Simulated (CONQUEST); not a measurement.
Single-point calculation, with input and output: PtS2

System: PtS2 (6 atoms in the cell).
Method: Kohn-Sham DFT of a periodic cell, PBEsol, PseudoDojo NC PBEsol, no spin polarisation (CONQUEST 1.3).

The structure derives from an entry of the Crystallography Open Database. It belongs to a series of runs on one base structure; here: atoms moved at random by about 0.05 A.

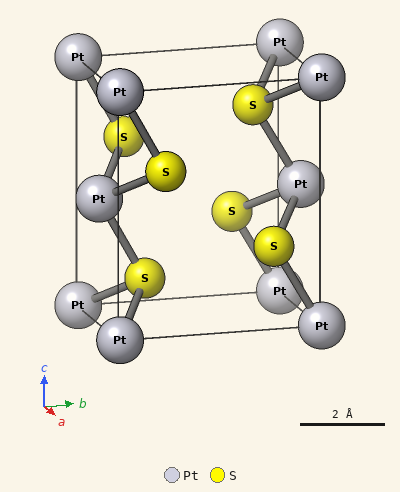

**Figure 1.** The structure (ball-and-stick view of the cell of the calculation, seen slightly off an axis). An atom can appear more than once, as a periodic image.

Input file:
```
IO.Title PtS2
IO.Coordinates coords.dat
IO.FractionalAtomicCoords T
IO.Iprint 2
IO.Iprint_init 1
General.NumberOfSpecies 2
General.PseudopotentialType hamann
AtomMove.TypeOfRun static
AtomMove.FullStress T
Grid.GridCutoff 120
DM.SolutionMethod diagon
Diag.MPMesh T
Diag.GammaCentred T
Diag.MPMeshX 8
Diag.MPMeshY 5
Diag.MPMeshZ 5
Diag.kT 0.00183747
minE.SCTolerance 1e-6
SC.MaxIters 100
IO.AtomChargeOutput T
%block ChemicalSpeciesLabel
1 195.080 Pt
2 32.070 S
%endblock
```

Machine: 1 thread of AMD EPYC (Zen 5), 32 GiB of memory available, shared host.

Launched with:
```bash
OMP_NUM_THREADS=1 Conquest
```

Output:
```
Simulation cell dimensions:     6.6957 a0 x     9.5220 a0 x    11.5973 a0

      Atomic coordinates (a0)
         Atom         X         Y         Z  Species
            1    3.3062    0.0957    5.7953        1
            2    6.6540    0.0957   11.5939        1
            3    3.3310    7.3480    9.6674        2
            4    6.6788    7.3480    3.8687        2
            5    0.0264    2.2315    7.7415        2
            6    3.3743    2.2315    1.9429        2

         Monkhorst-Pack mesh:   8 x   5 x   5 gamma-centred
        This calculation includes non-local pseudopotentials,
         with a maximum core radius of      7.20632768

    Job title: PtS2
    Job to be run: static calculation

    Ground state search:
      Support functions represented with PAO basis
      1:1 PAO to SF mapping
      Non-spin-polarised electrons
      Solving for the K matrix using diagonalisation
      Using Fermi-Dirac smearing

    Integration grid size:     36 x   48 x   60

    Integration grid spacing:  0.186 a0 x 0.198 a0 x 0.193 a0

    Number of species:  2
    --------------------------------------------------------
    |   #  mass (au)  Charge (e)  SF Rad (a0)  NSF  Label  |
    --------------------------------------------------------
    |   1    195.080      18.000        7.538   19  Pt     |
    |   2     32.070       6.000        6.348   13  S      |
    --------------------------------------------------------
          SCF tolerance:                 0.00000100
          SCF iterations:               100

    LibXC version:  6. 2. 2
    Using the GGA functional Perdew, Burke & Ernzerhof SOL
    Using the GGA functional Perdew, Burke & Ernzerhof SOL

           radial cut-off to be used is taken to be max PAO cut-off radius for this species:    7.206328

           greatest ang. mom. for making density from PAOs:  2

           radial cut-off to be used is taken to be max PAO cut-off radius for this species:    6.083497

           greatest ang. mom. for making density from PAOs:  2
    Minimum blocs/proc is     1620. Maximum blocs/proc is     1620
    set_atom_dens: In set_atomic_density, electrons :      60.000000000000
 matrix_size & matrix_size_padH =           90          90

    Screened ion int: energy:    -235.711888963943 Ha

    new_SC_potl: Starting.  Tolerance:  0.10000E-05

    PulayMixSC: Starting Pulay mixing, A_up =  0.500 A_dn =  0.500
    PulayMixSC: Spin non-polarised calculation.
          Harris-Foulkes Energy            :      -305.310617001930666 Ha
          (TS=0 as O(N) or entropic contribution is negligible)
          DFT Total Energy                 :      -304.839486373061845 Ha
          Total number of electrons        :        60.000000000000242
    PulayMixSC: Pulay iteration     1 residual:              0.50291E-02
          Harris-Foulkes Energy            :      -305.353808805968299 Ha
          GroundState Energy (E-(1/2)TS)   :      -305.354108373960230 Ha
          Free Energy (E-TS)               :      -305.354407941952104 Ha
          DFT Total Energy                 :      -304.709485414312553 Ha
          Total number of electrons        :        60.000022379840843
    PulayMixSC: Pulay iteration     2 residual:              0.42519E-02
          Harris-Foulkes Energy            :      -305.204778510839731 Ha
          GroundState Energy (E-(1/2)TS)   :      -305.204778608722677 Ha
          Free Energy (E-TS)               :      -305.204778706605680 Ha
          DFT Total Energy                 :      -305.183767834143623 Ha
          Total number of electrons        :        60.000028446512239
    PulayMixSC: Pulay iteration     3 residual:              0.13009E-02
          Harris-Foulkes Energy            :      -305.200089119455242 Ha
          GroundState Energy (E-(1/2)TS)   :      -305.200090055581825 Ha
          Free Energy (E-TS)               :      -305.200090991708407 Ha
          DFT Total Energy                 :      -305.197270479737824 Ha
          Total number of electrons        :        60.000042101069980
    PulayMixSC: Pulay iteration     4 residual:              0.26543E-03
          Harris-Foulkes Energy            :      -305.199611535598706 Ha
          GroundState Energy (E-(1/2)TS)   :      -305.199612599402940 Ha
          Free Energy (E-TS)               :      -305.199613663207117 Ha
          DFT Total Energy                 :      -305.198750562179043 Ha
          Total number of electrons        :        60.000043801851703
    PulayMixSC: Pulay iteration     5 residual:              0.13834E-03
          Harris-Foulkes Energy            :      -305.199415572709427 Ha
          GroundState Energy (E-(1/2)TS)   :      -305.199416614843358 Ha
          Free Energy (E-TS)               :      -305.199417656977289 Ha
          DFT Total Energy                 :      -305.199403511486253 Ha
          Total number of electrons        :        60.000043652893254
    PulayMixSC: Pulay iteration     6 residual:              0.20865E-04
          Harris-Foulkes Energy            :      -305.199412356392486 Ha
          GroundState Energy (E-(1/2)TS)   :      -305.199413459564482 Ha
          Free Energy (E-TS)               :      -305.199414562736479 Ha
          DFT Total Energy                 :      -305.199412079933040 Ha
          Total number of electrons        :        60.000043448615450
    PulayMixSC: Pulay iteration     7 residual:              0.46722E-05
          Harris-Foulkes Energy            :      -305.199412080441562 Ha
          GroundState Energy (E-(1/2)TS)   :      -305.199413175372797 Ha
          Free Energy (E-TS)               :      -305.199414270304032 Ha
          DFT Total Energy                 :      -305.199411988277802 Ha
          Total number of electrons        :        60.000043627437627
    PulayMixSC: Pulay iteration     8 residual:              0.25194E-05
          Harris-Foulkes Energy            :      -305.199412165489491 Ha
          GroundState Energy (E-(1/2)TS)   :      -305.199413264933753 Ha
          Free Energy (E-TS)               :      -305.199414364378072 Ha
          DFT Total Energy                 :      -305.199412164144519 Ha
          Total number of electrons        :        60.000043074688556
    PulayMixSC: Pulay iteration     9 residual:              0.54395E-06
    PulayMixSC: Reached SCF tolerance of  0.54395E-06 after      9 iterations
      | Number of electrons      =        60.000043
      |* band energy as 2Tr[K.H] =       -58.632458348753445 Ha
      |  screened ion-ion energy =      -235.711888963943238 Ha
      |  Ha correction           =         2.828521121147066 Ha
      |  XC correction           =       -13.683582769255738 Ha
      | GS Energy as E-(1/2)TS   =      -305.199413264933753 Ha
      | Free Energy as E-TS      =      -305.199414364378072 Ha
      |* Harris-Foulkes energy   =      -305.199412165489491 Ha
      |* DFT total energy        =      -305.199412164144519 Ha
      |  estimated accuracy      =        -0.000000001344972 Ha

    force: Forces on atoms (Ha/a0)
    force:  Atom   X              Y              Z
    force:     1   0.0106636719  -0.0148454846   0.0019147234
    force:     2   0.0106636719  -0.0148454846   0.0019147234
    force:     3  -0.0018689489  -0.0173760888  -0.0004720312
    force:     4  -0.0018689489  -0.0173760888  -0.0004720312
    force:     5  -0.0083436792   0.0322999388  -0.0013539473
    force:     6  -0.0083436792   0.0322999388  -0.0013539473

    force: Maximum force :        0.03229994(Ha/a0) on atom         5 in y direction
    force: Force Residual:        0.02420846 Ha/a0
    force: Total stress:         -7.96302360     1.02811226     0.65822942 GPa
                             1.02811226    -6.96487914     0.14615337
                             0.65822942     0.14615337    -8.29979603
    force: Average pressure:      7.74256626 GPa

    force: Finished force
    get_E_and_F: Change in energy during last step of electronic optimisation: -0.85048E-07

    BIBLIOGRAPHY: Please consider citing the following references in the conquest.bib file

    CONQUEST:         Bowler2002pt, Miyazaki2004, Nakata2020
    Basis:            Bowler2019
    DM:               Bowler:2006xr
    Pseudopotentials: Hamann2013, Bowler2019
    XC references from LibXC:
```

File coords.dat:
```
    6.6956776048     0.0000000000     0.0000000000
    0.0000000000     9.5219519968     0.0000000000
    0.0000000000     0.0000000000    11.5972538019
6
  0.4937770000   0.0100490000   0.4997130000 1 T T T
  0.9937770000   0.0100490000   0.9997130000 1 T T T
  0.4974825000   0.7716870000   0.8335915000 2 T T T
  0.9974825000   0.7716870000   0.3335915000 2 T T T
  0.0039500000   0.2343540000   0.6675320000 2 T T T
  0.5039500000   0.2343540000   0.1675320000 2 T T T
```

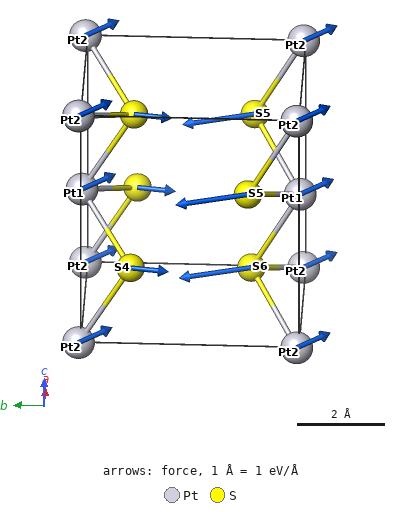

**Figure 2.** Forces on the atoms as blue arrows (ball-and-stick view of the cell of the calculation, seen at an oblique angle; atoms are numbered from 1 in the order of the input). The largest act on S5, S6 (1.72 eV/Å); Pt1, Pt2 (0.95 eV/Å); S3, S4 (0.90 eV/Å). The geometry is not a stationary point of this energy.

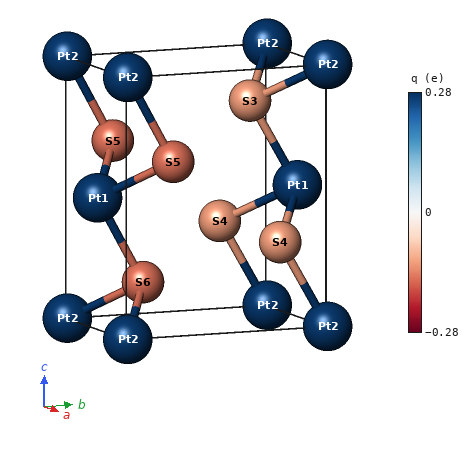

**Figure 3.** Mulliken charges, as the colour of each atom (ball-and-stick view of the cell of the calculation, seen slightly off an axis; atoms are numbered from 1 in the order of the input; Mulliken charges depend strongly on the basis). By element: Pt +0.27 and S −0.15 to −0.12 e.

Results in brief:

- outcome: converged
- space group (tolerance 0.01 Å): P1 (1)
- electrons treated: 60
- free energy: −8304.8991 eV
- gap on the k-point mesh: 0.72 eV
- pressure: 7.74 GPa
- largest force (length of the vector): 1.717 eV/Å
- wall time: 52 s
- peak memory: 0.72 GiB

Remarks:

Spin–orbit coupling is left out, which matters for Pt. The cell is under a pressure of 7.7 GPa at this level, so it is not at its equilibrium volume.
